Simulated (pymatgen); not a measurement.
# Two forms of AlCr₂ told apart by their powder lines

AlCr₂ is shown here in two structures: tetragonal I4/mmm with a = 2.931 Å and c = 8.626 Å, and orthorhombic Fmmm with a = 2.901 Å, b = 4.285 Å and c = 12.208 Å; both cells were computed by DFT. Both X-ray powder patterns were calculated from the crystal structure from 0° to 80° for Co Kα radiation (1.7903 Å) (kinematic theory, neutral, spherical atoms, B factors of 0.6 to 0.8 Å²). Lines under 2 % of the strongest are left out.

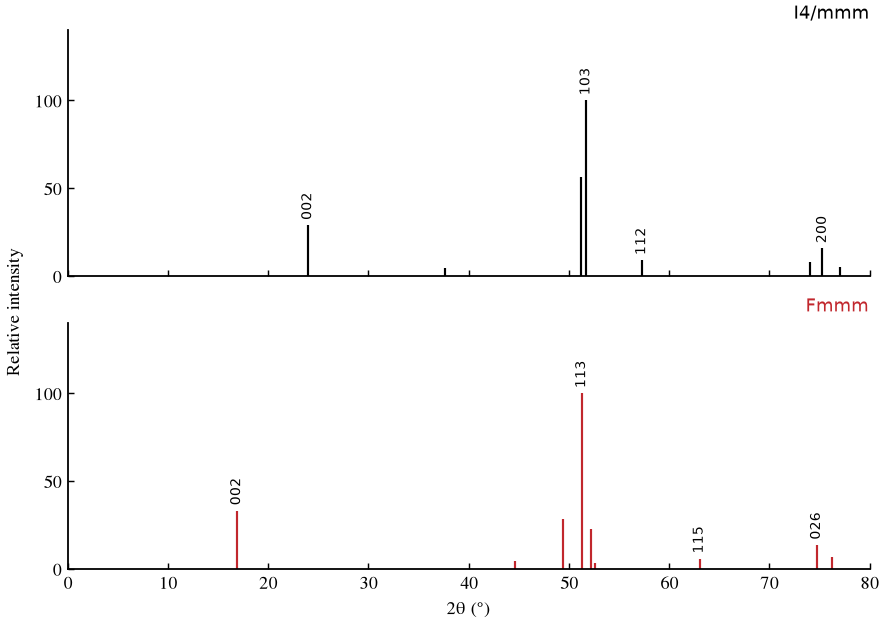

A line at 16.87° (33 %) points to Fmmm: I4/mmm has none within 0.6° of it. The I4/mmm form takes 12.3 Å³ an atom, the Fmmm form 12.6 Å³. The simulation doesn't tell which of the two is stable.

Run times and hardware (pymatgen, X-ray powder pattern, AlCr2): 2 runs, 1.4 s each, on 1 thread of Arm Neoverse V1, shared host.
